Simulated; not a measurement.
Geometry relaxation of CuO (part 1 of 2)

System: CuO (Cccm, 8 atoms in the cell).
Method: DFT r2SCAN, scalar-relativistic, plane waves, PAW, spin-polarised.

The structure derives from an entry of the Crystallography Open Database. Figures and captions count atoms from 1; the log counts them from 0 in places.

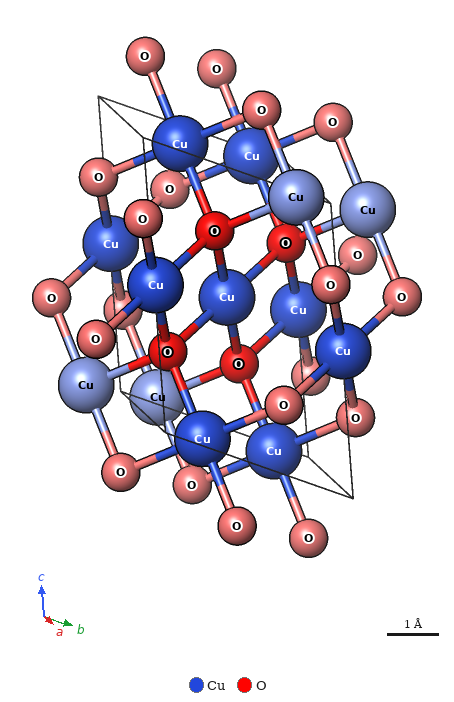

*The starting structure (ball-and-stick view of the reduced cell, seen slightly off an axis; neighbours outside the cell are drawn fainter).*

Near neighbours in the crystal (not all of them lie inside the picture): Cu has 4 O at 1.94 Å; O has 4 Cu at 1.94 Å.

Input:
```yaml
crystal:
  lattice:
    - [1.630000973, -2.0350845128, 5.3074010107]
    - [1.630000973, 2.0350845128, 5.3074010107]
    - [-4.0817976478, 0.0, -0.3252612356]
  atoms:
    - { symbol: Cu, position: [-0.249075, 0.250925, -0.243325], spin: 0.64 }
    - { symbol: Cu, position: [0.500925, 0.000925, 0.006675], spin: 0.64 }
    - { symbol: O, position: [0.125978912, 0.1258710879, -0.368325] }
    - { symbol: O, position: [0.3758710879, 0.375978912, -0.118325] }
    - { symbol: Cu, position: [0.250925, 0.750925, 0.256675], spin: -0.64 }
    - { symbol: Cu, position: [1.000925, 0.500925, 0.506675], spin: -0.64 }
    - { symbol: O, position: [0.625978912, 0.625871088, 0.131675] }
    - { symbol: O, position: [0.875871088, 0.875978912, 0.381675] }
basis:
  ecutwfc: 500
  ecutrho_ratio: 4
kpoints:
  mp_grid: { grid: [10, 10, 10] }
hamiltonian:
  xc: r2scan
scf:
  occupations: { method: gaussian, width: 0.05 }
output:
  forces: true
  stress: true
  eigenvalues: true
  populations: true
magnetization:
  spin_polarized: true
relax:
  f_tol: 0.01
  max_steps: 30
  cell: { stress_tol: 0.05 }
checkpoint:
  read: start.run
  write: ck
  compress: false
  write_wavefunctions: false
  write_every: 100000
```

Launched with:
```bash
dft run input.yaml --threads 4 --pin off --max-ram 10240MiB --backend cpu --events-out ev --progress --plain --runs-dir out
```

The program's output:
```
Warning: checkpoint.read: spin seed differs: saved 75f7b7f6aa9e…, current 195161c9dfc8…; the loaded state replaces the seed-built initial guess (but the starting_ns of a DFT+U solve that opens without the state's occupation matrices), so the run may converge into the producing seed's basin, or, where the symmetry group that follows from this deck's starting moments and starting_ns does not hold the saved magnetisation, lose that magnetisation at its first build. Where atoms have moved since the state was saved, this difference can also decide whether moments are moved with them. A self-consistent run of this deck without the state starts from its starting moments and, under a DFT+U term, its starting_ns
Engine: dft, x86_64-unknown-linux-gnu
Pseudopotentials: kind: paw
Pseudopotential: Cu, paw, valence charge 19, recommended cutoff 500 eV (meta_gga), Cu.paw
Pseudopotential: O, paw, valence charge 6, recommended cutoff 500 eV (meta_gga), O.paw
Functional definition: r2SCAN
  parameter k0 = 0.174
  parameter k1 = 0.065
  parameter a1 = 4.9479
  exchange = r2scan_x(k0 = k0, k1 = k1, a1 = a1)
  correlation = r2scan_c
Crystal: 8 atoms, lattice volume = 86.017 Å³
Basis set: ecut = 500 eV, 2179 PW (Γ), exchange–correlation on 180×180×120 points (64 copies of the dense FFT grid, shifted against one another)
Bands: 62, of which v1, the nominal top of the filled ones, is band 50 counted from 1 (49 counted from 0)
Symmetry: 2 space group operations
Space group: C2 (ITA 5), of the structure as read, at distance tolerance 4.4e-5 Å
Magnetic group: BNS 5.16 (UNI 23), of the structure as read, at distance tolerance 4.4e-5 Å
k-points: 282 of 1000 (time reversal used)
Non-local potential: Cu, projectors of the file, l = 0: 3, l = 1: 2, l = 2: 3, l = 3: 1
Non-local potential: O, projectors of the file, l = 0: 2, l = 1: 2, l = 2: 1
PAW form: soft (Blöchl's): semilocal exchange-correlation on the pseudo side does not see the compensation charge
PAW frozen core: Cu, regenerated for the run's functional (the file was generated under x = pbe(κ = 0.804, μ = 0.2195149727645171), c = pbe(β = 0.06672455060314922))
PAW frozen core: O, regenerated for the run's functional (the file was generated under x = pbe(κ = 0.804, μ = 0.2195149727645171), c = pbe(β = 0.06672455060314922))
PAW one-centre angular grid: Cu, 590 points (default); XC on 160 Gauss nodes
PAW one-centre angular grid: O, 302 points (default); XC on 160 Gauss nodes
Initial density: read from a saved state, or passed on in memory by an earlier SCF of this step, an earlier step, the calling program or the single point that the run made first
Stability of the state it starts from, as read at its close in the collinear treatment: not read, because the mixer in use, unlike msr1, does not test its closes by its own steps (another_mixer); its run was given moments
Starting moments: Σ|m| = 2.56 μB on 4 of 8 sites; this step starts from the density that it was given
Initial wavefunctions: pseudopotential atomic-orbital guess
Functional: x = r2scan, c = r2scan; τ floored in thin density (d = 2e-4 eV/Å³)
the translation (0.5, 0.5, 0.5) carries every atom to within crystal.symmetry.tolerance of an atom of its element with the starting moment reversed, but both spin channels are solved: the run starts from a saved state that isn't shown to keep it, or this solve from the single point that its walk made first
iter 1 solved again at ethr=1.26e-7 eV; its pass at ethr=3.10e-3 eV (dr2=1.26e-4 eV) is discarded
SCF iter   1: F=—  HF=-28794.974570 eV  |F-HF|=—  |Δ(HF+E_count)|=         —  Δρ=3.44e-6 (↑3.44e-6 ↓3.34e-6)  dr2=3.43e-9  dr2_τ=1.28e-10  dr2_m=7.36e-9  M=-0.000 μB ∫|m|=3.092 μB  β_m=0.30  ethr=1.26e-7  ⟨swp⟩=3.0  Hψ=205421  notcnv=0
eigensolver tolerance schedule: the retry pair's looser diagonalisation over-reported the residual by 36685.61 of it (diagonalisation noise at an unbounded share of the residual, at the tolerance the schedule requests for it); recorded, not acted on — ethr = c·dr2/N_el stays at c = 1.0e-1
preconditioner: auto → Resta (q_TF=auto, 2.798 Å⁻¹)  ε∞=7.3  [insulator: Δε(μ)=0.399 eV  Ē_g=13.184 eV  σ=0.050 eV  W_gap=1.00  n_scr=32 (ndim 8)  ℏωp=33.0 eV  f_vac=0.048  D(μ)=0.00/eV (n_scr^D=0)  ε∞_Penn≈7.3]
spin=Collinear: Resta preconditioning applied to the charge; magnetization (m = ρ↑ − ρ↓) channel mixes plain (no charge-response kernel on spin).
SCF iter   2: F=—  HF=-28794.974564 eV  |F-HF|=—  |Δ(HF+E_count)|=   6.11e-6  Δρ=3.85e-6 (↑3.85e-6 ↓3.79e-6)  dr2=4.84e-9  dr2_τ=9.40e-11  dr2_m=9.46e-9  M=-0.000 μB ∫|m|=3.092 μB  β_m=0.30  ethr=3.43e-12  ⟨swp⟩=6.0  Hψ=126643  notcnv=0  κ⁻¹=1.0e0(r=1)
SCF iter   3: F=-28794.974564 eV  HF=-28794.974564 eV  |F-HF|=4.87e-8  |Δ(HF+E_count)|=   1.31e-9  Δρ=3.86e-6 (↑3.86e-6 ↓3.79e-6)  dr2=4.86e-9  dr2_τ=9.59e-11  dr2_m=9.46e-9  M=0.000 μB ∫|m|=3.092 μB  ethr=3.43e-12  ⟨swp⟩=1.0  Hψ=72192  notcnv=0
SCF 1 converged in 3 iterations: F = -28794.974564 eV  dr2 = 4.86e-9
  greatest PAW one-centre occupation: 1.000 electrons in one spin orbital (limit 2), on the Cu atom at site 1 (counted from 0), in its partial waves of l = 0
relax step   1: F+E_penalty+E_count = -28794.97456400 eV  Δ(F+E_penalty+E_count) = +0.000e0 eV  max|allowed force component| = 5.827e-4 eV/Å  Δτ_max = 0.0000 Å  P = -0.144 GPa  Ω = 86.017 Å³  (3 SCF iters, dr2 threshold 1.00e-7 eV, accepted)
Crystal: 8 atoms, lattice volume = 86.108 Å³
Basis set: ecut = 500 eV, 2183 PW (Γ), exchange–correlation on 180×180×120 points (64 copies of the dense FFT grid, shifted against one another)
Initial density: handed on by an earlier stage of this run
Initial wavefunctions: those handed on with the density
the translation (0.5, 0.5, 0.5) carries every atom to within crystal.symmetry.tolerance of an atom of its element with the starting moment reversed, but both spin channels are solved: the run starts from a saved state that isn't shown to keep it, or this solve from the single point that its walk made first
iter 1 solved again at ethr=7.06e-8 eV; its pass at ethr=3.10e-3 eV (dr2=7.06e-5 eV) is discarded
SCF iter   1: F=—  HF=-28794.974994 eV  |F-HF|=—  |Δ(HF+E_count)|=         —  Δρ=3.04e-4 (↑3.04e-4 ↓3.04e-4)  dr2=8.26e-5  dr2_τ=2.61e-4  dr2_m=2.13e-5  M=0.000 μB ∫|m|=3.091 μB  β_m=0.30  ethr=7.06e-8  ⟨swp⟩=4.0  Hψ=167928  notcnv=0
preconditioner: auto → Resta (q_TF=auto, 2.797 Å⁻¹)  ε∞=7.3  [insulator: Δε(μ)=0.401 eV  Ē_g=13.179 eV  σ=0.050 eV  W_gap=1.00  n_scr=32 (ndim 8)  ℏωp=33.0 eV  f_vac=0.049  D(μ)=0.00/eV (n_scr^D=0)  ε∞_Penn≈7.3]
spin=Collinear: Resta preconditioning applied to the charge; magnetization (m = ρ↑ − ρ↓) channel mixes plain (no charge-response kernel on spin).
SCF iter   2: F=—  HF=-28794.975830 eV  |F-HF|=—  |Δ(HF+E_count)|=   8.36e-4  Δρ=1.85e-4 (↑1.85e-4 ↓1.85e-4)  dr2=1.58e-5  dr2_τ=8.85e-7  dr2_m=9.06e-6  M=0.000 μB ∫|m|=3.092 μB  β_m=0.30  ethr=7.06e-8  ⟨swp⟩=2.0  Hψ=63168  notcnv=0  κ⁻¹=1.0e0(r=1)
SCF iter   3: F=—  HF=-28794.975850 eV  |F-HF|=—  |Δ(HF+E_count)|=   1.99e-5  Δρ=1.37e-4 (↑1.37e-4 ↓1.37e-4)  dr2=8.84e-6  dr2_τ=4.43e-7  dr2_m=5.45e-6  M=0.000 μB ∫|m|=3.091 μB  β_m=0.30  ethr=1.58e-8  ⟨swp⟩=2.9  Hψ=64428  notcnv=0  κ⁻¹=1.4e-2(r=2)
SCF iter   4: F=—  HF=-28794.975867 eV  |F-HF|=—  |Δ(HF+E_count)|=   1.71e-5  Δρ=6.51e-5 (↑6.51e-5 ↓6.51e-5)  dr2=2.21e-6  dr2_τ=1.10e-7  dr2_m=1.20e-6  M=0.000 μB ∫|m|=3.091 μB  β_m=0.30  ethr=8.84e-9  ⟨swp⟩=2.5  Hψ=55627  notcnv=0  κ⁻¹=8.3e-3(r=3)
SCF iter   5: F=-28794.975872 eV  HF=-28794.975872 eV  |F-HF|=1.62e-7  |Δ(HF+E_count)|=   5.18e-6  Δρ=1.33e-5 (↑1.33e-5 ↓1.32e-5)  dr2=2.10e-7  dr2_τ=3.47e-9  dr2_m=1.63e-8  M=0.000 μB ∫|m|=3.091 μB  ethr=8.00e-10  ⟨swp⟩=5.3  Hψ=143979  notcnv=0
SCF 2 converged in 5 iterations: F = -28794.975872 eV  dr2 = 2.10e-7
  greatest PAW one-centre occupation: 1.000 electrons in one spin orbital (limit 2), on the Cu atom at site 5 (counted from 0), in its partial waves of l = 0
relax step   2: F+E_penalty+E_count = -28794.97587204 eV  Δ(F+E_penalty+E_count) = -1.308e-3 eV  max|allowed force component| = 3.157e-4 eV/Å  Δτ_max = 0.0000 Å  P = -0.092 GPa  Ω = 86.108 Å³  energy of the carried Pulay correction = -6.720e-5 eV  (5 SCF iters, dr2 threshold 8.00e-7 eV, accepted)
Basis set: ecut = 500 eV, 2175 PW (Γ), exchange–correlation on 180×180×120 points (64 copies of the dense FFT grid, shifted against one another)
the translation (0.5, 0.5, 0.5) carries every atom to within crystal.symmetry.tolerance of an atom of its element with the starting moment reversed, but both spin channels are solved: the run starts from a saved state that isn't shown to keep it, or this solve from the single point that its walk made first
iter 1 solved again at ethr=4.02e-9 eV; its pass at ethr=3.10e-3 eV (dr2=4.02e-6 eV) is discarded
SCF iter   1: F=—  HF=-28794.975889 eV  |F-HF|=—  |Δ(HF+E_count)|=         —  Δρ=7.94e-5 (↑7.94e-5 ↓7.94e-5)  dr2=5.15e-6  dr2_τ=2.48e-5  dr2_m=1.47e-6  M=0.000 μB ∫|m|=3.090 μB  β_m=0.30  ethr=4.02e-9  ⟨swp⟩=3.0  Hψ=150029  notcnv=0
spin=Collinear: Resta preconditioning applied to the charge; magnetization (m = ρ↑ − ρ↓) channel mixes plain (no charge-response kernel on spin).
SCF iter   2: F=—  HF=-28794.975962 eV  |F-HF|=—  |Δ(HF+E_count)|=   7.35e-5  Δρ=5.82e-5 (↑5.82e-5 ↓5.82e-5)  dr2=2.60e-6  dr2_τ=8.02e-8  dr2_m=7.47e-7  M=0.000 μB ∫|m|=3.090 μB  β_m=0.30  ethr=4.02e-9  ⟨swp⟩=2.0  Hψ=63168  notcnv=0  κ⁻¹=1.0e0(r=1)
SCF iter   3: F=—  HF=-28794.975964 eV  |F-HF|=—  |Δ(HF+E_count)|=   1.95e-6  Δρ=4.00e-5 (↑4.00e-5 ↓4.00e-5)  dr2=9.73e-7  dr2_τ=4.24e-8  dr2_m=4.52e-7  M=0.000 μB ∫|m|=3.090 μB  β_m=0.30  ethr=2.60e-9  ⟨swp⟩=1.0  Hψ=34968  notcnv=0  κ⁻¹=3.2e-2(r=2)
SCF iter   4: F=—  HF=-28794.975966 eV  |F-HF|=—  |Δ(HF+E_count)|=   1.52e-6  Δρ=2.11e-5 (↑2.11e-5 ↓2.11e-5)  dr2=3.00e-7  dr2_τ=1.11e-8  dr2_m=1.28e-7  M=0.000 μB ∫|m|=3.090 μB  β_m=0.30  ethr=9.73e-10  ⟨swp⟩=3.0  Hψ=64442  notcnv=0  κ⁻¹=7.8e-3(r=3)
SCF iter   5: F=-28794.975966 eV  HF=-28794.975966 eV  |F-HF|=1.77e-8  |Δ(HF+E_count)|=   5.40e-7  Δρ=5.93e-6 (↑5.93e-6 ↓5.93e-6)  dr2=4.29e-8  dr2_τ=9.77e-10  dr2_m=9.64e-9  M=0.000 μB ∫|m|=3.090 μB  ethr=2.23e-10  ⟨swp⟩=3.3  Hψ=96486  notcnv=0
SCF 3 converged in 5 iterations: F = -28794.975966 eV  dr2 = 4.29e-8
relax step   3: F+E_penalty+E_count = -28794.97596649 eV  Δ(F+E_penalty+E_count) = -9.445e-5 eV  max|allowed force component| = 7.875e-5 eV/Å  Δτ_max = 0.0000 Å  P = -0.022 GPa  Ω = 86.108 Å³  energy of the carried Pulay correction = -6.360e-5 eV  (5 SCF iters, dr2 threshold 2.23e-7 eV, accepted)
Crystal: 8 atoms, lattice volume = 86.098 Å³
Basis set: ecut = 500 eV, 2171 PW (Γ), exchange–correlation on 180×180×120 points (64 copies of the dense FFT grid, shifted against one another)
the translation (0.5, 0.5, 0.5) carries every atom to within crystal.symmetry.tolerance of an atom of its element with the starting moment reversed, but both spin channels are solved: the run starts from a saved state that isn't shown to keep it, or this solve from the single point that its walk made first
iter 1 solved again at ethr=4.84e-10 eV; its pass at ethr=3.10e-3 eV (dr2=4.84e-7 eV) is discarded
SCF iter   1: F=—  HF=-28794.975974 eV  |F-HF|=—  |Δ(HF+E_count)|=         —  Δρ=2.56e-5 (↑2.56e-5 ↓2.56e-5)  dr2=6.32e-7  dr2_τ=2.54e-6  dr2_m=1.26e-7  M=0.000 μB ∫|m|=3.090 μB  β_m=0.30  ethr=4.84e-10  ⟨swp⟩=3.0  Hψ=142449  notcnv=0
spin=Collinear: Resta preconditioning applied to the charge; magnetization (m = ρ↑ − ρ↓) channel mixes plain (no charge-response kernel on spin).
SCF iter   2: F=—  HF=-28794.975982 eV  |F-HF|=—  |Δ(HF+E_count)|=   7.71e-6  Δρ=1.69e-5 (↑1.69e-5 ↓1.69e-5)  dr2=2.36e-7  dr2_τ=9.52e-9  dr2_m=7.01e-8  M=0.000 μB ∫|m|=3.090 μB  β_m=0.30  ethr=4.84e-10  ⟨swp⟩=2.0  Hψ=63168  notcnv=0  κ⁻¹=1.0e0(r=1)
SCF iter   3: F=—  HF=-28794.975982 eV  |F-HF|=—  |Δ(HF+E_count)|=   2.39e-7  Δρ=1.22e-5 (↑1.22e-5 ↓1.22e-5)  dr2=1.19e-7  dr2_τ=5.13e-9  dr2_m=3.61e-8  M=0.000 μB ∫|m|=3.090 μB  β_m=0.30  ethr=2.36e-10  ⟨swp⟩=1.0  Hψ=34968  notcnv=0  κ⁻¹=1.3e-2(r=2)
SCF iter   4: F=—  HF=-28794.975982 eV  |F-HF|=—  |Δ(HF+E_count)|=   2.71e-7  Δρ=4.42e-6 (↑4.42e-6 ↓4.42e-6)  dr2=2.15e-8  dr2_τ=5.16e-10  dr2_m=4.56e-9  M=0.000 μB ∫|m|=3.090 μB  β_m=0.30  ethr=1.19e-10  ⟨swp⟩=2.0  Hψ=62040  notcnv=0  κ⁻¹=1.4e-3(r=3)
SCF iter   5: F=—  HF=-28794.975982 eV  |F-HF|=—  |Δ(HF+E_count)|=   1.90e-8  Δρ=2.12e-6 (↑2.12e-6 ↓2.12e-6)  dr2=4.91e-9  dr2_τ=1.12e-10  dr2_m=1.04e-9  M=0.000 μB ∫|m|=3.090 μB  β_m=0.30  ethr=2.15e-11  ⟨swp⟩=2.0  Hψ=50542  notcnv=0  κ⁻¹=9.6e-4(r=4)
SCF iter   6: F=—  HF=-28794.975982 eV  |F-HF|=—  |Δ(HF+E_count)|=   3.29e-9  Δρ=1.09e-6 (↑1.09e-6 ↓1.09e-6)  dr2=1.09e-9  dr2_τ=2.54e-11  dr2_m=3.00e-10  M=0.000 μB ∫|m|=3.090 μB  β_m=0.30  ethr=4.91e-12  ⟨swp⟩=2.0  Hψ=54116  notcnv=0  κ⁻¹=7.0e-5(r=5)
SCF iter   7: F=—  HF=-28794.975982 eV  |F-HF|=—  |Δ(HF+E_count)|=   1.20e-9  Δρ=3.65e-7 (↑3.65e-7 ↓3.65e-7)  dr2=1.64e-10  dr2_τ=3.95e-12  dr2_m=2.08e-11  M=0.000 μB ∫|m|=3.090 μB  β_m=0.30  ethr=1.09e-12  ⟨swp⟩=2.0  Hψ=59625  notcnv=0  κ⁻¹=3.9e-5(r=6)
SCF iter   8: F=-28794.975982 eV  HF=-28794.975982 eV  |F-HF|=5.09e-11  |Δ(HF+E_count)|=  2.26e-10  Δρ=2.10e-7 (↑2.09e-7 ↓2.10e-7)  dr2=5.52e-11  dr2_τ=5.49e-13  dr2_m=4.80e-12  M=0.000 μB ∫|m|=3.090 μB  ethr=1.00e-12  ⟨swp⟩=4.0  Hψ=108748  notcnv=0
SCF 4 converged in 8 iterations: F = -28794.975982 eV  dr2 = 5.52e-11
relax step   4: F+E_penalty+E_count = -28794.97598208 eV  Δ(F+E_penalty+E_count) = -1.559e-5 eV  max|allowed force component| = 5.740e-5 eV/Å  Δτ_max = 0.0000 Å  P = -0.000 GPa  Ω = 86.098 Å³  energy of the carried Pulay correction = -5.467e-5 eV  (8 SCF iters, accepted)
Initial wavefunctions: pseudopotential atomic-orbital guess (no wavefunctions were taken with the density)
the translation (0.5, 0.5, 0.5) carries every atom to within crystal.symmetry.tolerance of an atom of its element with the starting moment reversed, but both spin channels are solved: the run starts from a saved state that isn't shown to keep it, or this solve from the single point that its walk made first
iter 1 solved again at ethr=1.26e-7 eV; its pass at ethr=3.10e-3 eV (dr2=1.26e-4 eV) is discarded
SCF iter   1: F=—  HF=-28794.976039 eV  |F-HF|=—  |Δ(HF+E_count)|=         —  Δρ=2.83e-5 (↑2.83e-5 ↓2.83e-5)  dr2=6.87e-8  dr2_τ=3.28e-8  dr2_m=2.84e-8  M=0.000 μB ∫|m|=3.090 μB  β_m=0.30  ethr=1.26e-7  ⟨swp⟩=3.0  Hψ=205470  notcnv=0
spin=Collinear: Resta preconditioning applied to the charge; magnetization (m = ρ↑ − ρ↓) channel mixes plain (no charge-response kernel on spin).
SCF iter   2: F=—  HF=-28794.976044 eV  |F-HF|=—  |Δ(HF+E_count)|=   5.05e-6  Δρ=2.00e-5 (↑2.00e-5 ↓2.00e-5)  dr2=3.85e-8  dr2_τ=1.42e-7  dr2_m=1.38e-8  M=0.000 μB ∫|m|=3.090 μB  β_m=0.30  ethr=6.87e-11  ⟨swp⟩=2.0  Hψ=63059  notcnv=0  κ⁻¹=1.0e0(r=1)
SCF iter   3: F=—  HF=-28794.976047 eV  |F-HF|=—  |Δ(HF+E_count)|=   2.66e-6  Δρ=1.16e-5 (↑1.16e-5 ↓1.16e-5)  dr2=1.25e-8  dr2_τ=4.77e-8  dr2_m=4.54e-9  M=0.000 μB ∫|m|=3.090 μB  β_m=0.30  ethr=3.85e-11  ⟨swp⟩=2.0  Hψ=46440  notcnv=0  κ⁻¹=2.1e-1(r=2)
SCF iter   4: F=—  HF=-28794.976048 eV  |F-HF|=—  |Δ(HF+E_count)|=   1.33e-6  Δρ=5.39e-7 (↑5.39e-7 ↓5.38e-7)  dr2=1.46e-10  dr2_τ=5.52e-11  dr2_m=3.92e-11  M=0.000 μB ∫|m|=3.090 μB  β_m=0.30  ethr=1.25e-11  ⟨swp⟩=2.0  Hψ=54143  notcnv=0  κ⁻¹=7.0e-3(r=3)
SCF iter   5: F=-28794.976048 eV  HF=-28794.976048 eV  |F-HF|=3.20e-10  |Δ(HF+E_count)|=   1.17e-9  Δρ=3.02e-7 (↑3.02e-7 ↓3.02e-7)  dr2=5.33e-11  dr2_τ=7.79e-12  dr2_m=2.54e-11  M=0.000 μB ∫|m|=3.090 μB  ethr=1.00e-12  ⟨swp⟩=3.2  Hψ=95402  notcnv=0
SCF 5 converged in 5 iterations: F = -28794.976048 eV  dr2 = 5.33e-11
relax step   5: F+E_penalty+E_count = -28794.97604844 eV  Δ(F+E_penalty+E_count) = -6.636e-5 eV  max|allowed force component| = 5.773e-5 eV/Å  Δτ_max = 0.0000 Å  P = -0.001 GPa  Ω = 86.098 Å³  stress off target by 2.29e-2 GPa  SCF on the basis re-selected at this cell (its energy is not comparable with the rows above)  (5 SCF iters)
```

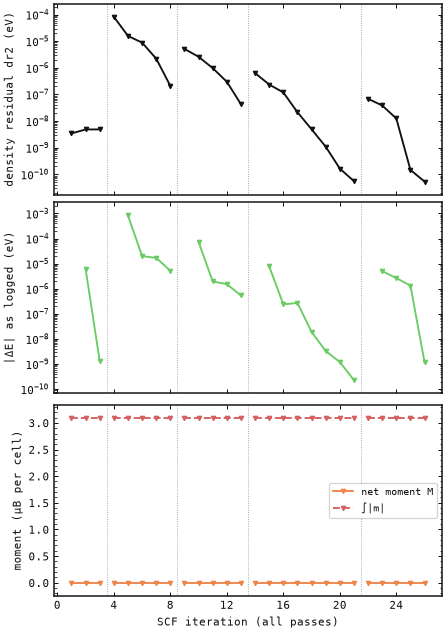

*Convergence of the self-consistent field: density residual dr2, size of the energy change and magnetic moment against the SCF iteration. The dotted lines part the SCF passes of the relaxation: geometry steps, rejected trials and re-solves on a re-selected basis.*

The 5 passes take 3 to 8 iterations each, 26 in all. The net moment stays at 0.0 μB per cell.

Time and hardware: the r2SCAN cell relaxation behind this (8 atoms in its input) took 13 min (wall time) on 4 threads of Intel Xeon Platinum 8259CL (Skylake/Cascade Lake), with a peak memory of 2.8 GiB. The host was shared, so the time is rough. The program was a development build.
